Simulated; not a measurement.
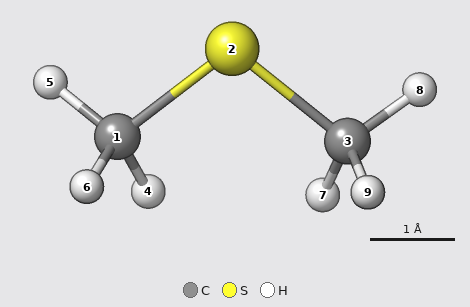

Fig. 1: The structure (ball-and-stick view, seen at a tilt; atoms are numbered from 1 in the order of the input). Bond lengths as drawn: C–H 1.09 to 1.11 Å and C–S 1.81 Å.

Single-point calculation, with input and output: C2H6S

- system: C2H6S
- method: RKS PBE-D4/def2-TZVPPD

The input adds 1 ghost centres (basis functions without nuclei or electrons, not drawn) at the places of a partner molecule, so the energy is that in the basis of the pair. The geometry: rigid move from PBE0-D4/def2-TZVPD.

### Input file
```yaml
crystal:
  periodic: [false, false, false]
  atoms:
    - {symbol: C, position_ang: [0.401309, -0.377324, 2.439057]}
    - {symbol: S, position_ang: [-0.369447, -2.011676, 2.403437]}
    - {symbol: C, position_ang: [-1.424897, -1.822598, 0.948545]}
    - {symbol: H, position_ang: [0.466667, -0.015044, 1.387959]}
    - {symbol: H, position_ang: [1.395047, -0.487536, 2.880108]}
    - {symbol: H, position_ang: [-0.182866, 0.318783, 3.047842]}
    - {symbol: H, position_ang: [-0.918221, -1.111142, 0.257567]}
    - {symbol: H, position_ang: [-1.536139, -2.807267, 0.487850]}
    - {symbol: H, position_ang: [-2.413502, -1.446497, 1.227208]}
basis:
  gaussian:
    orbitals: "def2-TZVPPD.json"
    ghost_atoms:
      - {symbol: F, position_ang: [0.558695, 1.190108, -1.838673]}
hamiltonian: {xc: pbe, dispersion: d4}
```

Hardware: 4 threads of Arm Neoverse V1, 23 GiB of memory available, shared host.

Launched with:
```bash
dft run in.yaml --threads 4 --pin off --events-out ev --progress --plain --max-ram 9574MiB
```

### The program's output
```
Functional definition: PBE
  name "PBE"
  cite "Perdew, Burke & Ernzerhof, Phys. Rev. Lett. 77, 3865 (1996) doi:10.1103/PhysRevLett.77.3865"
  parent pbe
  parameter kappa = 0.804
  parameter beta = 0.06672455060314922
  exchange = pbe_x(kappa = kappa, mu = beta*pi^2/3)
  correlation = pbe_c(beta = beta)
1212 factors; their error is unknown
mean field evaluation 1: about -12988.6184 eV, gradient 7.2e1 eV
mean field evaluation 2: about -12969.0007 eV, gradient 1.1e2 eV
mean field evaluation 4: about -13000.5959 eV, gradient 5.0e0 eV
mean field evaluation 8: about -13000.6540 eV, gradient 6.6e-2 eV
mean field evaluation 16: about -13000.6167 eV, gradient 2.1e-4 eV
mean field -13000.61671646 eV, -477.7638521954 hartree, gradient 6.4e-6 eV, S^2 0.000000; 0 other end points of the search recorded, 0 dependent functions left out
reference -13000.61677306 eV, -477.7638542752 hartree; 17, 17 occupied and 250, 250 virtual orbitals, 1212 factors
Total energy: -13000.75652959 eV, -477.7689902332 hartree
```

### Summary

- outcome: converged
- total energy: −13000.7565 eV
- mean-field energy: −13000.6168 eV
- dispersion energy: −0.1398 eV
- SCF solution under orbital rotations: stable
- wall time: 1.9 s (CPU time 6.9 s)
- peak memory: 0.58 GiB
